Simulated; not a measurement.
# MgTe (F-43m): phonons and vibrational spectra, part 3 of 3

Aim: the vibrations of MgTe (F-43m), their spectra, and whether the structure is stable.

DFT PBE+D3(BJ), scalar-relativistic, plane waves, PAW; PAW set soft_1.

So far. Step 3 (Tight relaxation): The forces vanish by symmetry and the pressure is -0.009 GPa, within the tolerances set. The cell now holds 32.95 Å³/atom. Step 4 (Zone-centre response): Before it was imposed, the acoustic sum rule was missed by 6.4e-4 eV/Å² and the charge sum rule by 7.1e-4 e. Small misses are needed for a sound result but don't prove that mesh and cutoff are converged. The lowest optical mode is real, 245 cm⁻¹. The relaxed cell has a = 6.412 Å (conventional setting).

## (5) Phonons on a q mesh

Stability and thermal properties need the whole zone. Linear response on a 4×4×4 q mesh gives force constants as far as a supercell of that size would, and the tensors from the zone-centre run are typed in so that the long-range dipole term is interpolated apart.

input.yaml

```yaml
crystal:
  lattice:
    - [0.0, 3.205848727, 3.205848727]
    - [3.205848727, 0.0, 3.205848727]
    - [3.205848727, 3.205848727, 0.0]
  atoms:
    - { symbol: Mg, position: [0.0, 0.0, 0.0] }
    - { symbol: Te, position: [0.75, 0.75, 0.75] }
kpoints:
  mp_grid: { grid: [8, 8, 8] }
hamiltonian:
  xc: pbe
  dispersion: d3bj
  pseudopotentials: { kind: paw, paw: { folder: soft_1 } }
scf:
  occupations: { method: fixed }
output:
  eigenvalues: true
phonons:
  method: dfpt
  qmesh: [4, 4, 4]
  temperatures: { t_max: 1000, t_step: 50 }
  qpath:
    path:
      - [[0.0, 0.0, 0.0], [-0.5, -0.5, 0.0], [-0.375, -0.375, 0.25]]
      - [[-0.375, 0.0, 0.375], [0.0, 0.0, 0.0], [0.0, 0.0, 0.5], [-0.5, -0.25, 0.25], [-0.5, -0.5, 0.0]]
    npoints: 10
  non_analytic_term:
    high_frequency_dielectric_tensor: [[5.5175, 0.0, 0.0], [0.0, 5.5175, 0.0], [0.0, 0.0, 5.5175]]
    born_effective_charges:
      - { species: Mg, tensor: [[1.8989, 0.0, 0.0], [0.0, 1.8989, 0.0], [0.0, 0.0, 1.8989]] }
      - { species: Te, tensor: [[-1.8989, 0.0, 0.0], [0.0, -1.8989, 0.0], [0.0, 0.0, -1.8989]] }
    source: "zone-centre run at this cell"
```

The run is started by

```bash
dft run input.yaml --threads 4 --pin off --max-ram 10240MiB --backend cpu --events-out ev --progress --plain --runs-dir out
```

Numbers of over 12 decimals in the logs are rounded to 6 here.

The log of the run:

```text
Warning: phonons: the dynamical matrix that this run interpolates holds no multipole term above the dipole-dipole one, and a site of this crystal is no centre of inversion, so its interpolated transverse optical and acoustic branches and sound speeds can stay off near Gamma, and the density of states and the thermodynamics with them. What a run solves at a wave vector of phonons.qpoints, Gamma apart, where the deck admits one, is free of this, and under fd what a larger phonons.supercell samples
[...]
Crystal: 2 atoms, lattice volume = 65.896 Å³
Basis set: ecut = 420 eV, 1243 PW (Γ), exchange–correlation on 64×64×64 points (8 copies of the dense FFT grid, shifted against one another)
Bands: 17, of which v1, the nominal top of the filled ones, is band 13 counted from 1 (12 counted from 0)
Symmetry: 24 space group operations
k-points: 29 of 512 (time reversal used)
[...]
SCF iter   1: F=—  HF=-8906.211982 eV  |F-HF|=—  |Δ(HF+E_count)|=         —  Δρ=2.77e-2  dr2=3.62e-1  ethr=3.10e-3  ⟨swp⟩=5.0  Hψ=2440  notcnv=0  defer=53
[...]
SCF iter   9: F=-8906.200168 eV  HF=-8906.200168 eV  |F-HF|=1.82e-12  |Δ(HF+E_count)|=  1.35e-10  Δρ=6.36e-8  dr2=2.02e-12  ethr=1.00e-12  ⟨swp⟩=11.7  Hψ=3422  notcnv=0
SCF 1 converged in 9 iterations: F = -8906.200168 eV  dr2 = 2.02e-12
[...]
NSCF: frozen V_eff on 29 k-points
[...]
DFPT response loops at q = (0, 0, 0) (fractional): preconditioner auto → none (the input reference at scf.mixing.eps_inf says where Resta's filter doesn't serve); β = 0.50; Broyden in place of MSR1
[...]
SCF converged after 9 iterations
Free energy (F): -8906.200168 eV
[...]
Internal energy: -8906.200168 eV  (E = F + TS)
E sigma→0 (E₀):  -8906.200168 eV
Fermi energy:    4.509815 eV
[...]
--- Band table (eV; the first three rows and the last of 29) ---
  k-point 0: bands = [... 9 lower, -5.7572, 4.5098, 4.5098, 4.5098, 7.0382, 10.0180, 10.0180, 10.0180]
  k-point 1: bands = [... 9 lower, -5.6788, 3.7203, 4.4371, 4.4371, 7.6857, 9.9683, 10.1907, 10.1907]
  k-point 2: bands = [... 9 lower, -5.4742, 2.4953, 4.2776, 4.2776, 8.0450, 10.3499, 10.3499, 10.7023]
  k-point 28: bands = [... 9 lower, -4.9166, 1.7709, 2.5767, 3.0195, 9.0945, 10.2557, 10.7667, 10.9406]
--- Phonons (Γ-DFPT): 2 representative perturbations + reference (Σ response iterations 6) ---
  ASR residual: 8.587e-5 → 0.000e0 eV/Å²; symmetrization residual: 3.751e-6 eV/Å²
[...]
ASR residual per site (eV/Å²): 6.85e-5 8.59e-5
  Γ frequencies (cm⁻¹): 0.00 0.00 0.00 245.07 245.07 245.07
--- Phonons (arbitrary-q DFPT): 8 irreducible q on the 4×4×4 mesh ---
  q = [0.0000, 0.0000, 0.0000] (star 1, of the zone-centre solve; hermiticity 1.66e-6, symmetrization 5.92e-12): -0.00 -0.00 0.00 245.07 245.07 245.07
  q = [0.0000, 0.0000, 0.2500] (star 8, 2 solved perturbations on 288 of 512 k-point pairs; hermiticity 1.79e-6, symmetrization 5.15e-12): 28.46 28.46 82.05 242.75 242.75 282.50
[...]
q = [0.0000, 0.2500, 0.2500] (star 6, 4 solved perturbations in 528 linear systems a pass and spin channel, the states on 164 of 512 k-point pairs; hermiticity 2.52e-6, symmetrization 4.10e-13): 41.47 41.47 84.45 238.74 238.74 287.46
[...]
sum rule: each row above includes the acoustic sum rule's correction from the zone centre's row sums; it moved no ω² by more than (0.88 cm⁻¹)²
  mesh force constants: q→R imaginary residual 6.11e-18; ASR residual 8.587e-5 → 0.000e0 eV/Å²; symmetrization residual 1.776e-15 eV/Å²
  interpolated dispersion: 63 rows × 6 modes
  density of states and harmonic sums: on the 20×20×20 q-mesh, interpolated from the force constants of a 4×4×4 supercell (with the dipole–dipole term of supplied tensors)
  largest difference from the sums on the solved wave vectors: F 1.19e-2 eV, S 1.59e-5 and C_V 4.00e-6 eV/K
  zero-point energy: 0.059317 eV/cell   skipped modes (ω ≤ 0): 3   left out of the sums: 6.25e-5 of the cell's modes: C_V's classical limit lies that fraction below 3 k_B per atom; for a crystal, a wire or a layer, F and S can be off by more, and a phonons.interpolated_qmesh denser along its periods is the remedy for the sampling
```

Run time: 93 s. Hardware: 4 threads of Arm Neoverse V2, shared host; peak memory 1.5 GiB.

Numbers from this step:

```
sum-rule residual before enforcement                       : 8.59e-5 eV/Å²
lowest frequency on the path                               : 0 cm⁻¹
highest frequency on the path or at a solved wavevector    : 289.8 cm⁻¹
mean frequency                                             : 159.5 cm⁻¹
Debye temperature (second moment)                          : 345 K
logarithmic mean frequency                                 : 124.1 cm⁻¹
lowest mode on the q mesh (acoustic modes at Γ apart)      : 28.46 cm⁻¹
zero-point energy per atom                                 : 29.66 meV
heat capacity at 300 K                                     : 23.40 J/(mol atoms K)
vibrational entropy at 300 K                               : 38.68 J/(mol atoms K)
edges of the widest gap between branches, on path and mesh : 122.7, 235.9 cm⁻¹
```

Frequencies (cm⁻¹) solved at each irreducible wavevector; negative means imaginary. Frequencies by wavevector, by row:

```
q in reciprocal lattice units  star  mode 1  mode 2  mode 3  mode 4  mode 5  mode 6
                        0 0 0     1       0       0       0   245.1   245.1   245.1
                     0 0 0.25     8    28.5    28.5      82   242.8   242.8   282.5
                     0 0 -0.5     4      35      35   118.2   242.3   242.3   273.9
                  0 0.25 0.25     6    41.5    41.5    84.5   238.7   238.7   287.5
                  0 0.25 -0.5    24    45.7    65.2   112.1   238.1   240.6   270.9
                 0 0.25 -0.25    12    40.9      66     103   240.4   242.4   267.5
                  0 -0.5 -0.5     3    48.8    48.8   122.7     236     236   286.2
              0.25 -0.5 -0.25     6      64    68.3   115.6   237.1   243.5   260.3
```

Interpolated from a 4×4×4 q mesh, with the LO-TO term (at Γ the limit along the path; where Γ stands inside the path, tables give the limit on arrival). Phonon branches along the path, in cm⁻¹:

```
    point  branch 1  branch 2  branch 3  branch 4  branch 5  branch 6
        Γ         0         0         0       245       245       290
        X        49        49       123       236       236       286
        U        48        70       117       237       238       270
jump to K        48        70       117       237       238       270
        Γ         0         0         0       245       245       290
        L        35        35       118       242       242       274
        W        64        68       116       237       244       260
        X        49        49       123       236       236       286
```

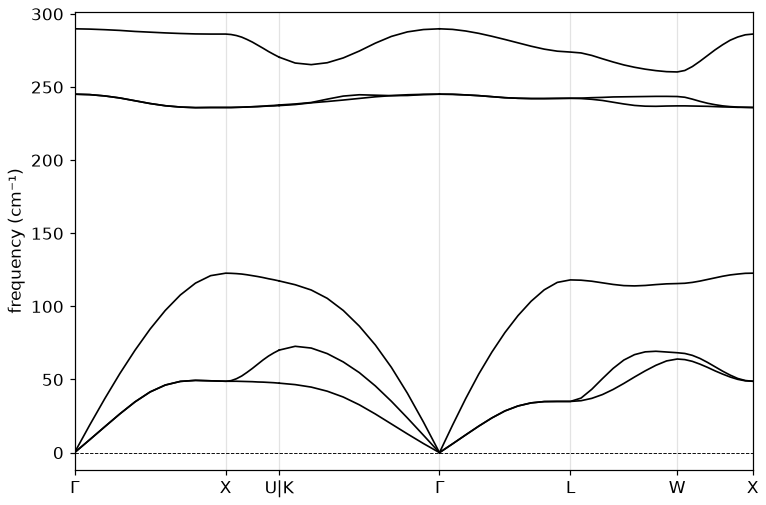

Phonon branches along the path.

The phonon density of states has structure finer than the step of the table below, so its rows give means over 20 cm⁻¹, whole bins alone (the curve runs from 2.5 to 292 cm⁻¹). Peaks (cm⁻¹: height): 47.5: 0.0737, 112.5: 0.0653, 242.5: 0.224, 267.5: 0.0576.

Tetrahedra on a 20×20×20 mesh, mean over bins of 5 cm-1. Interpolated from a 4×4×4 q mesh. The phonon density of states by wavenumber; means over each step:

```
wavenumber (cm⁻¹)  phonon density of states (1/cm⁻¹/cell)
               20                                 0.00635
               40                                  0.0460
               60                                  0.0461
               80                                 0.00962
              100                                  0.0181
              120                                  0.0236
              140                                       0
              160                                       0
              180                                       0
              200                                       0
              220                                       0
              240                                  0.1000
              260                                  0.0187
              280                                  0.0305
```

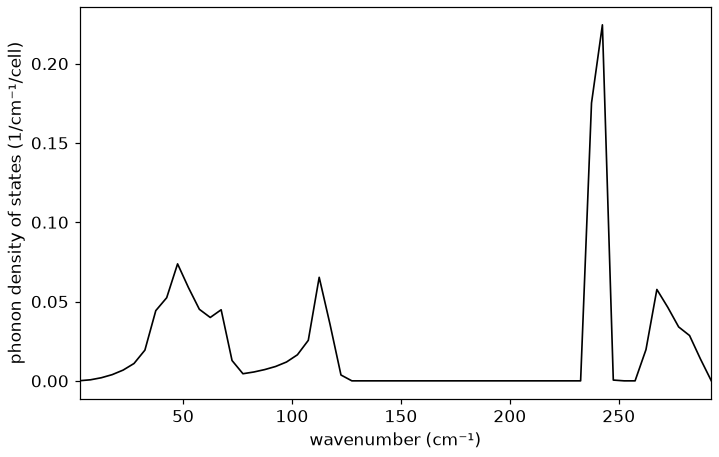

Phonon density of states, plotted against wavenumber.

The partial phonon density of states has structure finer than the step of the table below, so its rows give means over 20 cm⁻¹, whole bins alone (the curve runs from -10 to 308 cm⁻¹). Peaks (cm⁻¹: height): Mg 240.2: 0.170, 268.2: 0.0511; Te 48.0: 0.0616, 114.1: 0.0628, 240.2: 0.0333.

Phonopy on the run's constants, 15x15x15 mesh, Gaussian sigma 2.3 cm-1. Interpolated from a 4×4×4 q mesh. Partial phonon density of states against wavenumber; means over each step; values in 1/cm⁻¹/cell:

```
wavenumber (cm⁻¹)       Mg       Te
                0   5.4e-5   2.8e-4
               20   9.9e-4  0.00520
               40  0.00760   0.0389
               60  0.00765   0.0385
               80  0.00119  0.00789
              100   9.1e-4   0.0156
              120   4.7e-4   0.0248
              140        0   1.2e-7
              160        0        0
              180        0        0
              200        0        0
              220   5.7e-5   1.2e-5
              240   0.0836   0.0165
              260   0.0187   5.3e-4
              280   0.0286  0.00180
```

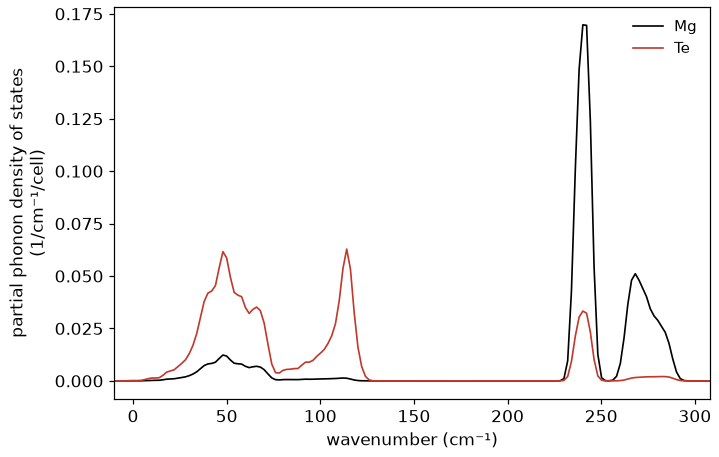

Partial phonon density of states against wavenumber.

Second derivatives of the energy by pair, one row for each kind of neighbour of each atom listed. Each entry sums the pair over the periodic images of the supercell that the q mesh stands for, and in a polar crystal it holds the long-range dipole part too. Force constants by pair, by row:

```
atom  neighbour  distance (Å)  third of the trace (eV/Å²)  along the pair's line (eV/Å²)
 Mg1     itself             0                       5.025                              –
 Mg1         Te         2.776                      -1.224                         -3.259
 Mg1         Mg         4.534                     6.00e-4                        -0.3085
 Mg1         Te         5.316                     -0.0124                         0.0873
 Mg1         Mg         6.412                     -0.0052                        -0.0462
 Mg1         Te         6.987                      0.0249                         0.1124
 Te2     itself             0                       5.881                              –
 Te2         Mg         2.776                      -1.224                         -3.259
 Te2         Te         4.534                     -0.0832                        -0.3693
 Te2         Mg         5.316                     -0.0124                         0.0873
 Te2         Te         6.412                      0.0035                        -0.0286
 Te2         Mg         6.987                      0.0249                         0.1124
```

Harmonic thermodynamic functions per atom, from the density of states. Interpolated from a 4×4×4 q mesh. Thermodynamic functions, by row:

```
T (K)  F_vib (meV/atom)  S (J/mol-atom/K)  C_V (J/mol-atom/K)
    0             29.66                 0                   0
   50             28.19             7.438               9.575
  100                22             16.19               16.05
  200             -2.13             29.49               21.75
  300            -37.72             38.68                23.4
  400            -81.51             45.52               24.05
  500            -131.6             50.92               24.36
  600            -186.7             55.38               24.54
  700            -246.1             59.17               24.64
  800            -309.2             62.47               24.71
  900            -375.5             65.38               24.76
 1000            -444.6             67.99                24.8
```

Harmonic mean-square displacement, third of the trace. Interpolated from a 4×4×4 q mesh. Mean square displacements, by row:

```
T (K)  Mg1 U_eq (Å²)  Te2 U_eq (Å²)
    0        0.00422        0.00211
  100        0.00906        0.00688
  300        0.02347        0.01983
  600        0.04613         0.0395
```

Symmetry leaves 8 wavevectors to solve. The lowest mode among them, the acoustic zeros apart, lies at q = (0, 0, 0.25) and is real, 28.5 cm⁻¹.

## (6) Another isotope, element Mg, natural mass 24.305 amu

An isotope changes the mass and not the force constants, so no new electronic calculation is needed; the shifts show which modes move this element.

The same force constants with the mass of Mg changed from 24.305 to 25.983 u (phonopy, no LO-TO term). Both lists are sorted by frequency; levels can cross, so a row need not hold one and the same mode. Modes under 3 cm⁻¹ are left out. Isotope shifts, by row:

```
          q  rank  natural mass (cm⁻¹)  changed mass (cm⁻¹)
      0 0 0     4                245.1                238.3
      0 0 0     5                245.1                238.3
      0 0 0     6                245.1                238.3
   0 0 0.25     1                28.46                28.31
   0 0 0.25     2                28.46                28.31
   0 0 0.25     3                82.05                81.76
   0 0 0.25     4                242.8                236.1
   0 0 0.25     5                242.8                236.1
   0 0 0.25     6                282.5                274.2
   0 0 -0.5     1                34.98                34.79
   0 0 -0.5     2                34.98                34.79
   0 0 -0.5     3                118.2                  118
   0 0 -0.5     4                242.3                235.6
   0 0 -0.5     5                242.3                235.6
   0 0 -0.5     6                273.9                265.1
0 0.25 0.25     1                41.47                41.23
0 0.25 0.25     2                41.47                41.23
0 0.25 0.25     3                84.45                84.18
0 0.25 0.25     4                238.7                232.2
0 0.25 0.25     5                238.7                232.2
0 0.25 0.25     6                287.5                278.9
```

A mode of this element alone would shift by -3.28 %. The highest zone-centre frequency without the field goes from 245.1 to 238.3 cm⁻¹ (-2.8 %). The product of the frequency ratios over all optical modes at Γ is 0.920; the product rule, (m/m′)^(3k/2) (M′/M)^(3/2) with k = 1 such atoms and M the mass of the cell, gives 0.920.

## (7) Isotope substitution, element Te, natural mass 127.6 amu

The same for Te, from 127.60 to 129.91 u.

The same force constants with the mass of Te changed from 127.600 to 129.906 u (phonopy, no LO-TO term). Both lists are sorted by frequency; levels can cross, so a row need not hold one and the same mode. Modes under 3 cm⁻¹ are left out. Isotope shifts, by row:

```
          q  rank  natural mass (cm⁻¹)  changed mass (cm⁻¹)
      0 0 0     4                245.1                244.7
      0 0 0     5                245.1                244.7
      0 0 0     6                245.1                244.7
   0 0 0.25     1                28.46                28.25
   0 0 0.25     2                28.46                28.25
   0 0 0.25     3                82.05                 81.4
   0 0 0.25     4                242.8                242.4
   0 0 0.25     5                242.8                242.4
   0 0 0.25     6                282.5                282.2
   0 0 -0.5     1                34.98                34.72
   0 0 -0.5     2                34.98                34.72
   0 0 -0.5     3                118.2                117.1
   0 0 -0.5     4                242.3                241.9
   0 0 -0.5     5                242.3                241.9
   0 0 -0.5     6                273.9                273.9
0 0.25 0.25     1                41.47                41.16
0 0.25 0.25     2                41.47                41.16
0 0.25 0.25     3                84.45                83.77
0 0.25 0.25     4                238.7                238.4
0 0.25 0.25     5                238.7                238.4
0 0.25 0.25     6                287.5                287.2
```

A mode of this element alone would shift by -0.89 %. The highest zone-centre frequency without the field goes from 245.1 to 244.7 cm⁻¹ (-0.1 %). The product of the frequency ratios over all optical modes at Γ is 0.996; the product rule, (m/m′)^(3k/2) (M′/M)^(3/2) with k = 1 such atoms and M the mass of the cell, gives 0.996.

## (8) Outcome

```
space group after relaxation (within 0.01 Å)            : F-43m
volume per atom                                         : 32.9 Å³
gap on the k-mesh                                       : 2.53 eV
highest optical mode at the zone centre (no LO-TO term) : 245 cm⁻¹
top of the zone-centre spectrum with the field          : 290 cm⁻¹
lowest optical zone-centre mode                         : 245 cm⁻¹
mean high-frequency dielectric constant                 : 5.52
mean static dielectric constant                         : 7.71
largest Born charge (third of the trace)                : 1.90 e
lowest mode on the q mesh (acoustic modes at Γ apart)   : 28.5 cm⁻¹
highest frequency on the path or at a solved wavevector : 290 cm⁻¹
zero-point energy per atom                              : 29.7 meV
heat capacity at 300 K                                  : 23.4 J/(mol atoms K)
vibrational entropy at 300 K                            : 38.7 J/(mol atoms K)
Debye temperature (second moment)                       : 345 K
imaginary modes on the 4×4×4 q mesh                     : none
```

The structure is a minimum as far as tested: no mode is imaginary at the 8 irreducible wavevectors of the 4×4×4 mesh, and the softest away from the acoustic zeros lies at 28 cm⁻¹. Without the field, the optical modes at Γ form one degenerate level at 245 cm⁻¹. The highest mode in this list at Γ, 245.1 cm⁻¹, is mostly motion of Mg (84 % of the kinetic energy). With the macroscopic field of the longitudinal modes the top of the zone-centre spectrum lies at 290 cm⁻¹, against 245 cm⁻¹ without it. Lattice motion raises the mean dielectric constant from 5.518 to 7.713. The strongest infrared line is at 245 cm⁻¹. Averaged over orientations, the strongest Raman line at 532 nm and 300 K is at 245 cm⁻¹, among the modes without the field; their longitudinal partners can be Raman active too. On the path and the mesh, the widest gap between branches runs from 123 to 236 cm⁻¹. The program warns that the interpolation holds no quadrupole term, so branches close to Γ can be off in this crystal. Spin-orbit coupling is left out, which can matter for the heavy elements here. In the phonons the program treats the change of the C6 weights of the dispersion term with coordination only in part. These are harmonic frequencies at zero temperature: anharmonic shifts, linewidths and thermal expansion are left out.

[Logs are printed without paths, hosts, clocks, repeated set-up lines and the standing remarks that a program may print on its own settings, such as how far it seeks lower states.]

[Hosts, paths, dates, database ids (printed as entryN), source tags and the programs' standing remarks are cut or masked in the printed files.]
